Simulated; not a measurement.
# FeO (R-3m): single point with PBE

Aim: the single point of FeO with PBE.

All numbers are computed with an electronic-structure code; they aren't measurements. Logs are shortened: lines on timing, memory, paths and dates and some standing lists are left out, and cuts for length are marked.

### 1 The cell of the first run

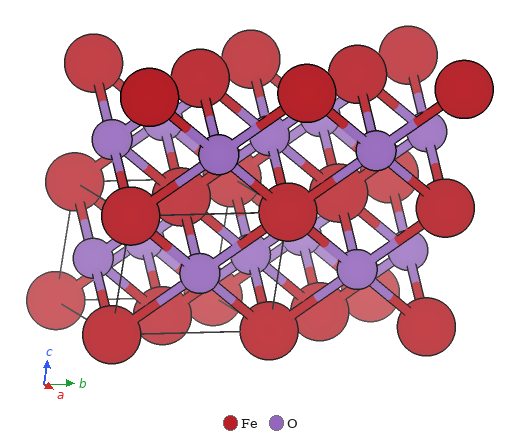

The structure, seen slightly off an axis (iron red, oxygen purple).

### 2 Single point, PBE, collinear spin, ferrimagnetic start (another cell of the same crystal, with 4 atoms)

Input file input.yaml:

```yaml
crystal:
  lattice:
    - [0.0, 1.75246836, 5.03158916]
    - [-3.03536422, 0.0, 0.0]
    - [0.0, -1.75246835, 2.51579458]
  atoms:
    - { symbol: Fe, position: [0.0, 0.0, 0.0], spin: 3.0 }
    - { symbol: Fe, position: [0.5, 0.5, 0.0], spin: -1.5 }
    - { symbol: O, position: [0.5, 0.0, 0.5] }
    - { symbol: O, position: [0.0, 0.5, 0.5] }
hamiltonian:
  xc: pbe
  pseudopotentials: { kind: paw }
magnetization:
  spin_polarized: true
kpoints:
  mp_grid: { grid: [5, 6, 8] }
scf:
  occupations: { method: gaussian, width: 0.05 }
output:
  forces: true
  stress: true
  eigenvalues: true
```

Potentials or basis: built-in PAW.

Launch:

```sh
dft run input.yaml --threads 2 --pin off --max-ram 5632MiB --backend cpu --events-out ev --progress --plain --runs-dir out
```

What it wrote:

```text
Warning: RAYON_NUM_THREADS=2 ignored (pool sized by the plan → 2); use --threads N
Engine: dft, x86_64-unknown-linux-gnu
Pseudopotentials: kind: paw
Pseudopotential: Fe, paw, valence charge 16, recommended cutoff 420 eV (normal), Fe.paw
Pseudopotential: O, paw, valence charge 6, recommended cutoff 420 eV (normal), O.paw
Functional definition: PBE
  parameter kappa = 0.804
  parameter beta = 0.06672455060314922
  exchange = pbe_x(kappa = kappa, mu = beta*pi^2/3)
  correlation = pbe_c(beta = beta)
Crystal: 4 atoms, lattice volume = 40.147 Å³
Basis set: ecut = 420 eV, 787 PW (Γ), exchange–correlation on 72×48×48 points (8 copies of the dense FFT grid, shifted against one another)
Bands: 30, of which v1, the nominal top of the filled ones, is band 22 counted from 1 (21 counted from 0)
Symmetry: 4 space group operations
Space group: P2/m (ITA 10), of the structure as read, at distance tolerance 3.4e-5 Å
Magnetic group: BNS 10.42 (UNI 49), of the structure as read, at distance tolerance 3.4e-5 Å
k-points: 84 of 240
Non-local potential: Fe, projectors of the file, l = 0: 3, l = 1: 2, l = 2: 3, l = 3: 1
Non-local potential: O, projectors of the file, l = 0: 2, l = 1: 2, l = 2: 1
PAW form: soft (Blöchl's): semilocal exchange-correlation on the pseudo side does not see the compensation charge
PAW one-centre angular grid: Fe, 590 points (default); XC on 64 Gauss nodes
PAW one-centre angular grid: O, 110 points (default); XC on 64 Gauss nodes
Initial density: superposition of atomic densities (chi_scale 0.1, normalization cell, long waves kept (reshape's long-wave potential 0.00 eV rms))
Starting moments: Σ|m| = 4.5 μB on 2 of 4 sites
Initial wavefunctions: pseudopotential atomic-orbital guess
Functional: x = pbe(κ = 0.804, μ = 0.2195149727645171), c = pbe(β = 0.06672455060314922)
SCF iter   1: F=—  HF=-10093.684797 eV  |F-HF|=—  |Δ(HF+E_count)|=         —  Δρ=1.83e-1 (↑1.36e-1 ↓1.83e-1)  dr2=8.16e0  dr2_m=7.26e0  M=0.189 μB ∫|m|=6.851 μB  β_m=0.30  ethr=3.10e-3  ⟨swp⟩=4.9  Hψ=17155  notcnv=0  defer=7
Mixer restart at iter 1: flushing history
preconditioner: auto → Kerker (q_TF=auto, 2.770 Å⁻¹)  [metal: Δε(μ)=0.001 eV  Ē_g=10.015 eV  σ=0.050 eV  W_gap=0.01  n_scr=14 (ndim 8)  ℏωp=31.0 eV  f_vac=0.000  D(μ)=8.38/eV (n_scr^D=144)]
spin=Collinear: Kerker preconditioning applied to the charge; magnetization (m = ρ↑ − ρ↓) channel mixes plain (no charge-response kernel on spin).
[... 60 lines left out ...]
SCF 2 converged in 12 iterations: F = -10093.760114 eV  dr2 = 2.53e-9
The result is that of the SCF that stage 1 started: 0.0049 eV lower in free energy than the state whose close was followed first; 28 iterations were spent on what was left
WARN: an SCF from ferromagnetic starting moments (-3.55, -3.55, 0.00, 0.00 Bohr magnetons, atom by atom) was not made, by what the run has read of turns of its moments that order reads lower: the deck asks for what bars it, or types moments that do (magnetization.spin_polarized, in the input reference, names some of the keys), or the run goes by scf.lower_state_search: light, the default, which as a rule tries one only behind a close that has lost an order of both signs, or on which an open d or half-filled 4f shell of a PAW file has lost a moment that was set nearer to Hund's than to what is left; or, under a Hubbard U, one that names an f shell that the input leaves bare beside given moments, or a larger moment for a shell of low spin that is given one. standard, with a start from the atoms, tries one behind each close (in a relaxation, ahead of its steps or at their end). To set out from that order, type those moments (crystal.atoms[].spin; where shells were raised to Hund's moment, beside crystal.symmetry.detect: false) under scf.lower_state_search: light. The bands of the close that named these starting moments, or of the one ahead of a search that led to it (under cold or Methfessel-Paxton smearing those of the Gaussian ahead of it) read a cost of -678.55 meV for the turn to them, carried on from a small turn (-678.55 by the pairs of d shells alone)
SCF converged after 12 iterations
Magnetization: -0.0000 μB (22.0000 up, 22.0000 down)
Absolute magnetization: 7.4129 μB (∫|ρ↑−ρ↓|, with the PAW one-centre terms)
Spin contamination: 3.8310 ħ² per cell (⟨S²⟩ above its minimum at these occupations)
Per-site moments (μB) at R_I (Å): [(3.3398453505926438, 0.889839174330677), (-3.339855337212776, 0.889839174330677), (-0.10067689823344082, 0.889839174330677), (0.10067494645691982, 0.889839174330677)]
Free energy (F): -10093.760114 eV
Harris-Foulkes:  -10093.760114 eV  (|F-HF|=7.95e-10)
Internal energy: -10093.752810 eV  (E = F + TS)
E sigma→0 (E₀):  -10093.756462 eV
Entropy (-TS):   -0.007303 eV (-1.826 meV/atom)
Fermi energy:    14.698152 eV
--- Per-component energies (eV) ---
  E_band       = -531.102056
  E_kinetic    = 1031.080058
  E_local      = -5209.346237  (includes V_loc(G=0)·N_el)
  E_nonlocal   = 560.119359
  E_hartree    = 2126.676141
  E_xc         = -375.836779
  E_vxc        = -481.932145  (∫ρ·V_xc dr)
  E_paw        = -3059.545861  (= ΣΔE_a)
  E_vpaw       = -684.383392  (= ΣTr[D̂ρ^β])
  E_aug_tail   = 0.006662  (compensation charges beyond the density's cutoff)
  E_ewald      = -5166.906153
  E_smearing   = -0.007303  (= −TS)
  E_closure    = -0.000000  (closes the sum)
  Σ components = -10093.760114   (vs F -10093.760114, Δ=0.00e0)
--- Forces (eV/Å), atoms counted from 1 ---
  atom   1  Fe    -0.00000000     0.00000000     0.00000000
  atom   2  Fe    -0.00000000     0.00000000    -0.00000000
  atom   3  O     -0.00000000    -0.00000000     0.00000000
  atom   4  O     -0.00000000     0.00000000    -0.00000000
  max |Σ_I F_I| component: 1.14e-28 eV/Å
--- Stress (GPa, compression-positive) ---
       -1.040956       0.000000      -0.000000
        0.000000       3.676984       1.200316
       -0.000000       1.200205       1.658293
  P = ⅓ Tr σ = 1.4314 GPa (14.314 kbar)
--- Band table (eV; the first three rows and the last of 168) ---
  k-point 0 ↑: bands = ["-75.0948", "-71.0608", "-41.4701", "-41.1560", "-40.8317", "-37.3042", "-37.2172", "-37.1033", "-5.9907", "-4.8096", "7.3782", "9.7227", "9.8168", "10.3033", "10.8733", "10.9524", "10.9658", "10.9720", "11.2451", "11.4546", "11.6846", "13.2894", "14.6279", "14.8906", "14.9836", "15.1755", "15.4253", "20.4998", "23.4933", "25.8966"]
  k-point 1 ↑: bands = ["-75.0946", "-71.0605", "-41.4739", "-41.1557", "-40.8313", "-37.3090", "-37.2170", "-37.1027", "-5.8371", "-4.8135", "7.3847", "8.9794", "9.4439", "9.7332", "10.1937", "10.3239", "10.7544", "11.2480", "11.7886", "12.1146", "12.1991", "13.5526", "14.6574", "14.9509", "15.5189", "15.6896", "15.9479", "20.8626", "23.6341", "25.2279"]
  k-point 2 ↑: bands = ["-75.0940", "-71.0598", "-41.4831", "-41.1550", "-40.8303", "-37.3207", "-37.2164", "-37.1015", "-5.4444", "-4.8173", "7.0748", "7.9626", "8.3688", "8.8024", "9.4752", "9.7080", "11.2129", "11.5145", "12.0680", "13.0402", "13.1431", "14.0924", "14.7776", "15.0547", "16.2957", "16.3431", "17.5977", "21.0733", "23.3593", "25.0242"]
  k-point 83 ↓: bands = ["-75.0927", "-71.0583", "-41.4707", "-41.1537", "-40.8612", "-37.3049", "-37.2145", "-37.1393", "-4.8625", "-4.6896", "6.2172", "6.4490", "8.0915", "8.1456", "8.8362", "9.1430", "11.5796", "11.9720", "12.4379", "13.6177", "14.1617", "14.9207", "15.2338", "15.2969", "16.9237", "17.2379", "19.5302", "19.6256", "23.0314", "23.8109"]
```

It took 94 s on 2 threads of Intel Xeon at 2.70GHz, shared host; peak memory 0.56 GiB.

Results:

| Property | Result |
| --- | --- |
| Free energy | -10093.7601 eV |
| Pressure | 1.4 GPa |
| Band gap on the k mesh | none (metal or under the smearing width) |
| Net moment | 0.00 μB per cell |
| Absolute moment | 7.41 μB per cell |
| Site moments | Fe +3.34, -3.34; O -0.10, +0.10 μB |

Caveat: the magnetic or orbital state may not be the lowest; the pressure holds a Pulay correction of +0.7 GPa for the finite cutoff; semilocal functionals often make such compounds metallic where correlation or magnetic order opens a gap, which also shifts bond lengths.
